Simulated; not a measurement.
# How the atoms of CaSi₂ vibrate

CaSi₂ (space group R3̄m, No. 166), with a = 3.874 Å and c = 16.021 Å. The arrows show how the atoms move in two of the vibrations at the zone centre; half a period later all arrows turn round. Modes computed with RPBE by linear response (a plane-wave cutoff of 420 eV and 15 × 15 × 15 k-points), at the computed lattice constants.

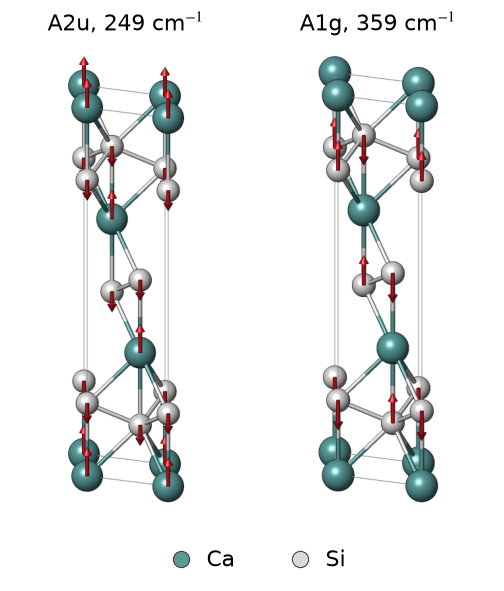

The A2u mode at 249 cm⁻¹: Ca has 58 % of the kinetic energy. The A1g mode at 359 cm⁻¹: the Ca atom stays at rest and the Si atoms move.

The run (DFPT phonons, RPBE, CaSi2, 3 atoms, k-mesh 15×15×15, cutoff 420 eV) took 48 s on 8 threads of Arm Neoverse V2, shared host.
